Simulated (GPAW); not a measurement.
# VN2: what the settings do to the optical spectrum

Settings are changed, step by step, from a base run on VN2.

Main program and level: GPAW 26.7.0; DFT, PBE, plane-wave PAW (GPAW data sets), scalar-relativistic, RPA, optical limit.

## Step 1: The structure

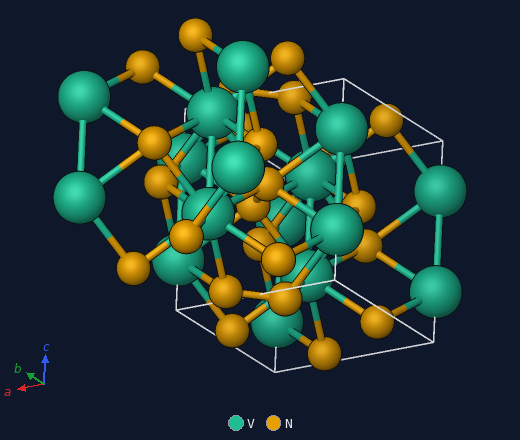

Start, viewed from a free direction; vanadium teal, nitrogen orange. 1×2×1 cells are drawn. This picture shows the conventional cell, with its axes. Some periodic images of atoms are drawn too.

As a file:

```
V N
1.0
    -2.15075    2.15075    2.49135
     2.15075   -2.15075    2.49135
     2.15075    2.15075   -2.49135
V N
2 4
Direct
  0.75000 0.75000 0.00000
  0.25000 0.25000 0.00000
  0.38490 0.11510 0.50000
  0.88490 0.38490 0.26980
  0.61510 0.88490 0.50000
  0.11510 0.61510 0.73020
```

## Step 2: Ground state

First the ground state: is it a metal or has it a gap?

This step: DFT, PBE, plane-wave PAW (GPAW data sets), scalar-relativistic, ground state (GPAW 26.7.0).

gs.py

```python
from ase import Atoms
from ase.dft.bandgap import bandgap
from gpaw import GPAW, PW, FermiDirac

atoms = Atoms(['V', 'V', 'N', 'N', 'N', 'N'],
              cell=[[-2.150750000000, 2.150750000000, 2.491350000000],
                    [2.150750000000, -2.150750000000, 2.491350000000],
                    [2.150750000000, 2.150750000000, -2.491350000000]],
              scaled_positions=[[0.750000000000, 0.750000000000, 0.000000000000],
                                [0.250000000000, 0.250000000000, 0.000000000000],
                                [0.384900000000, 0.115100000000, 0.500000000000],
                                [0.884900000000, 0.384900000000, 0.269800000000],
                                [0.615100000000, 0.884900000000, 0.500000000000],
                                [0.115100000000, 0.615100000000, 0.730200000000]],
              pbc=[True, True, True])
atoms.set_initial_magnetic_moments([2.0, 2.0, 0.0, 0.0, 0.0, 0.0])
atoms.calc = GPAW(mode=PW(400), xc='PBE', kpts={'size': (7, 7, 7), 'gamma': True},
                  occupations=FermiDirac(0.05), maxiter=150, txt='gs.txt')
print('energy (eV)', atoms.get_potential_energy())
print('Fermi level (eV)', atoms.calc.get_fermi_level())
print('valence electrons', atoms.calc.get_number_of_electrons())
print('gap (eV)', bandgap(atoms.calc, output=None)[0])
print('direct gap (eV)', bandgap(atoms.calc, direct=True, output=None)[0])
print('moments', atoms.get_magnetic_moments().round(3).tolist())
atoms.calc.write('gs.gpw')
```

The run is started by

```bash
$ OMP_NUM_THREADS=1 python gs.py
```

Numbers of over 12 decimals in the logs are rounded to 6 here.

What it wrote:

```text
__  _  _
 | _ |_)|_||  |
 |__||  | ||/\| - 26.7.0

Versions:
  Python: 3.12.14
  ASE:    3.29.0
  Numpy:  2.5.5
  Scipy:  1.18.1
  Libxc:  7.0.0

Input parameters:
  mode=PW(ecut=400.0),
  kpts=MonkhorstPack(size=(7, 7, 7), gamma=True),
  maxiter=150,
  occupations=Occupations(name='fermi-dirac', width=0.05, fixmagmom=False),
  xc=XC(name='PBE')

Diagonalizing LCAO Hamiltonian
Converting LCAO to pw mode

        V
[...]
|         30 |        15.045 |     0.000 |        15.045 |     0.000 |
|        ... |               |           |               |           |
|         33 |        21.867 |     0.000 |        21.867 |     0.000 |

No gap
No difference between direct/indirect transitions

--- standard output ---
energy (eV) -45.057553
Fermi level (eV) 12.708758
valence electrons 46.0
gap (eV) 0.0
direct gap (eV) 0.0
moments [0.0, 0.0, 0.0, 0.0, 0.0, 0.0]
[key lines of the parts left out:]
Converged in 13 steps
Free energy:     -45.068994
dipole moment: (-10.448742, -10.448742, 12.103442)  # |e|*Ang
```

Wall time 76 s (1 thread of Arm Neoverse V2, shared host); peak memory 0.21 GiB.

This step gave:

| Quantity | Value |
| --- | --- |
| energy | -45.06 eV |
| Fermi energy | 12.71 eV |
| electrons | 46 |

There are states at the Fermi level within the smearing, so the occupations stay smeared and the carriers get a Drude term.

## Step 3: Bands for the response

The response needs many more empty bands than the density does.

This step: DFT, PBE, plane-wave PAW (GPAW data sets), scalar-relativistic, bands at fixed density (GPAW 26.7.0).

nscf.py

```python
from ase.dft.bandgap import bandgap
from gpaw import GPAW, FermiDirac

calc = GPAW('gs.gpw').fixed_density(kpts={'size': (12, 12, 12), 'gamma': True}, nbands=47, convergence={'bands': 41},
                                    occupations=FermiDirac(0.05), txt='nscf.txt')
print('gap (eV)', bandgap(calc, output=None)[0])
print('direct gap (eV)', bandgap(calc, direct=True, output=None)[0])
print('top band over the Fermi level (eV)', min(calc.get_eigenvalues(kpt=k)[40] for k in range(len(calc.get_ibz_k_points()))) - calc.get_fermi_level())
calc.write('full.gpw', mode='all')
```

The run is started by

```bash
$ OMP_NUM_THREADS=1 python nscf.py
```

What it wrote:

```text
Diagonalizing LCAO Hamiltonian
Converting LCAO to pw mode
convergence criteria:
- Maximum integral of absolute [eigenst]ate change: 4e-08 eV^2 / valence electron
maximum number of iterations: 150

SCF iterations
|iter     |      energy | eigst |  dens |  magmom |
|iter:   1||             | +1.61 |       |  +0.0007|
|iter:   2||             | +0.90 |       |  +0.0007|
|iter:   3||             | +0.23 |       |  +0.0007|
[...]
|iter:   9||             | -5.64 |       |  +0.0007|
|iter:  10||             | -6.62 |       |  +0.0007|
|iter:  11||             | -7.41c|       |  +0.0007|
SCF steps: 11
  __  _  _
 | _ |_)|_||  |
 |__||  | ||/\| - 26.7.0

Versions:
  Python: 3.12.14
  ASE:    3.29.0
  Numpy:  2.5.5
  Scipy:  1.18.1
  Libxc:  7.0.0

Input parameters:
  mode=PW(ecut=400.0),
  convergence={'bands': 41},
  gpts=array([20, 20, 20]),
  kpts=MonkhorstPack(size=(12, 12, 12), gamma=True),
  maxiter=150,
  nbands=47,
  occupations=Occupations(name='fermi-dirac', width=0.05, fixmagmom=False),
  parallel={},
  xc=XC(name='PBE')

--- standard output ---
gap (eV) 0.0
direct gap (eV) 0.0
top band over the Fermi level (eV) 15.821291
```

Elapsed: 5.5 min, on 1 thread; peak memory 0.56 GiB.

## Step 4: Dielectric function, RPA

Transitions between filled and empty bands, summed over the zone, give the optical response, so mesh, band count and broadening shape it.

The induced potential is part of this response.

This step: DFT, PBE, plane-wave PAW (GPAW data sets), scalar-relativistic, RPA, optical limit (GPAW 26.7.0).

df.py

```python
from gpaw.response.df import DielectricFunction

df = DielectricFunction('full.gpw', frequencies={'type': 'nonlinear', 'domega0': 0.03, 'omega2': 8},
                        ecut=50,
                        eta=0.2,
                        nbands=41,
                        rate=0.03,
                        txt='df.txt')
for direction in ['x', 'z']:
    df.get_dielectric_function(xc='RPA', direction=direction, filename=f'df_{direction}.csv')
```

The run is started by

```bash
$ OMP_NUM_THREADS=1 python df.py
```

What it wrote:

```text
Using integrator: PointIntegrator
NonLinearFrequencyDescriptor(from 0.000 to 83.625 eV, 524 points)
Nonperiodic BCs:  [False False False]
Using integrator: PointIntegrator
NonLinearFrequencyDescriptor(from 0.000 to 83.625 eV, 524 points)
Nonperiodic BCs:  [False False False]
Using integrator: PointIntegrator

Calculating chi0 body with:
    Ground state adapter containing:
    Number of spins: 2
    Number of kpoints: 1728
    Number of irreducible kpoints: 242
    Number of completely occupied states: 21
    Number of partially occupied states: 26

[...]
Integral kind: spectral function wings

Calculating drude chi0 with:
    Number of frequency points:524
    Plasma frequency decay rate: 0.03 eV

    Ground state adapter containing:
    Number of spins: 2
    Number of kpoints: 1728
    Number of irreducible kpoints: 242
    Number of completely occupied states: 21
    Number of partially occupied states: 26

Symmetries of q_c:
    Direct symmetries (Uq -> q): 8
    Indirect symmetries (TUq -> q): 0
In total 8 allowed symmetries.

242 groups of equivalent kpoints. 85.995370% reduction.

Integral kind: intraband
Plasma frequency:
[[2.36-0.j 0.  +0.j 0.  +0.j]
 [0.  +0.j 2.36-0.j 0.  -0.j]
 [0.  +0.j 0.  -0.j 5.11+0.j]]
```

Elapsed: 74 s, on 1 thread; peak memory 0.32 GiB.

Sum at mesh points, not converged in k. Table of Im ε by photon energy; read off at these points:

```
photon energy (eV)  E ∥ x  E ∥ z
               1.0   9.85   22.9
               2.0   8.62   11.9
               3.0   15.1   13.0
               3.6   17.1   13.1
               4.0   15.6   11.7
               5.0   10.7   8.54
               6.0   10.6   8.72
               7.0   6.27   5.11
               8.0   4.92   2.64
               9.0   3.44   1.88
              10.0   2.21   1.69
              11.0   1.67   1.29
              12.0   1.78   1.85
              13.0   3.53   1.21
              14.0   2.94   2.47
              15.0   2.24   3.94
```

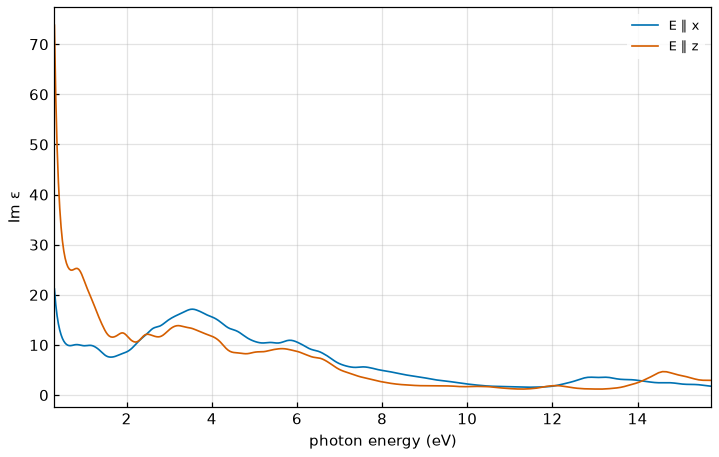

Im ε against photon energy.

## Step 5: Fewer bands

Against step 4, at the same geometry, the band count changes.

How many empty bands does the window need?

Edit df.py of step 4 so:

```diff
@@ -5,6 +5,6 @@
                         eta=0.2,
-                        nbands=41,
+                        nbands=29,
                         rate=0.03,
                         txt='df.txt')
-for direction in ['x', 'z']:
+for direction in ['x']:
     df.get_dielectric_function(xc='RPA', direction=direction, filename=f'df_{direction}.csv')
```

The run is started by

```bash
$ OMP_NUM_THREADS=1 python df.py
```

What it wrote:

```text
Using integrator: PointIntegrator
NonLinearFrequencyDescriptor(from 0.000 to 68.379 eV, 503 points)
Nonperiodic BCs:  [False False False]
Using integrator: PointIntegrator
NonLinearFrequencyDescriptor(from 0.000 to 68.379 eV, 503 points)
Nonperiodic BCs:  [False False False]
Using integrator: PointIntegrator

Calculating chi0 body with:
    Ground state adapter containing:
    Number of spins: 2
    Number of kpoints: 1728
    Number of irreducible kpoints: 242
    Number of completely occupied states: 21
    Number of partially occupied states: 26

[...]
Integral kind: spectral function wings

Calculating drude chi0 with:
    Number of frequency points:503
    Plasma frequency decay rate: 0.03 eV

    Ground state adapter containing:
    Number of spins: 2
    Number of kpoints: 1728
    Number of irreducible kpoints: 242
    Number of completely occupied states: 21
    Number of partially occupied states: 26

Symmetries of q_c:
    Direct symmetries (Uq -> q): 8
    Indirect symmetries (TUq -> q): 0
In total 8 allowed symmetries.

242 groups of equivalent kpoints. 85.995370% reduction.

Integral kind: intraband
Plasma frequency:
[[2.36-0.j 0.  +0.j 0.  +0.j]
 [0.  +0.j 2.36-0.j 0.  -0.j]
 [0.  +0.j 0.  -0.j 5.11+0.j]]
```

The job ended after 45 s (1 thread; peak memory 0.32 GiB).

The runs together. Table of Im ε by photon energy; read off at these points:

```
photon energy (eV)  base run  fewer bands
               1.0      9.85         9.66
               2.0      8.62         8.31
               3.0      15.1         14.0
               3.6      17.1         16.0
               4.0      15.6         14.6
               5.0      10.7         9.68
               6.0      10.6         7.77
               7.0      6.27         3.80
               8.0      4.92         2.68
               9.0      3.44         2.07
              10.0      2.21            -
              11.0      1.67            -
              12.0      1.78            -
              13.0      3.53            -
              14.0      2.94            -
              15.0      2.24            -
```

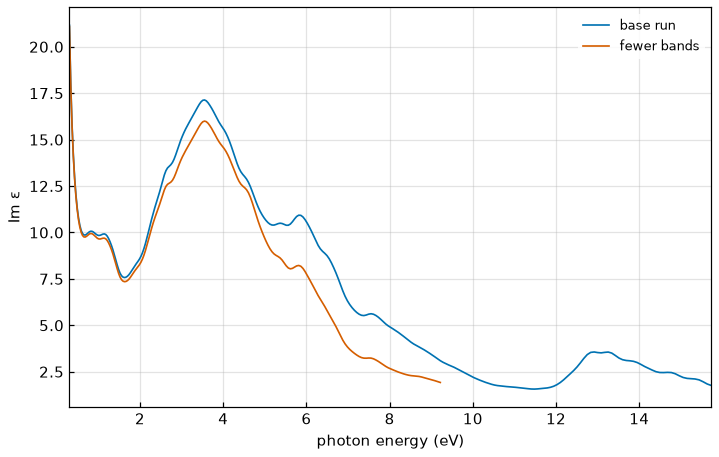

Im ε against photon energy.

The most distinct maxima of the Im ε (base run) lie at 3.55 and 12.92 eV, the highest at 3.55 eV. 

## Step 6: Summary of results

**Reading.** The carriers' damping of 0.03 eV is typed, not computed; it shapes the response at the lowest energies. The magnetic state comes from one start and need not be the lowest. The curves end at 16 eV, about where the summed bands run out. In this version of GPAW the matrix elements of the optical limit are incomplete, which can lower ε − 1 by up to a tenth where first-row anions or d states rule, and shift it by more in d metals. GPAW's carrier term has the form −ωp²/(ω + i·rate)², which damps like twice the rate and fails at low energy, so the curves leave the lowest energies out. In the base run the sum runs over mesh points 0.17 Å⁻¹ apart with no interpolation, so peaks are partly noise of the mesh, and the Drude plasma energy, a sum over the Fermi surface, isn't converged.

[Machine, clock and banner lines and Python warnings are left out of the logs.]

[Logs are printed without paths, hosts, clocks, repeated set-up lines and the standing remarks that a program may print on its own settings, such as how far it seeks lower states.]

[Hosts, paths, dates, database ids (printed as entryN), source tags and the programs' standing remarks are cut or masked in the printed files.]
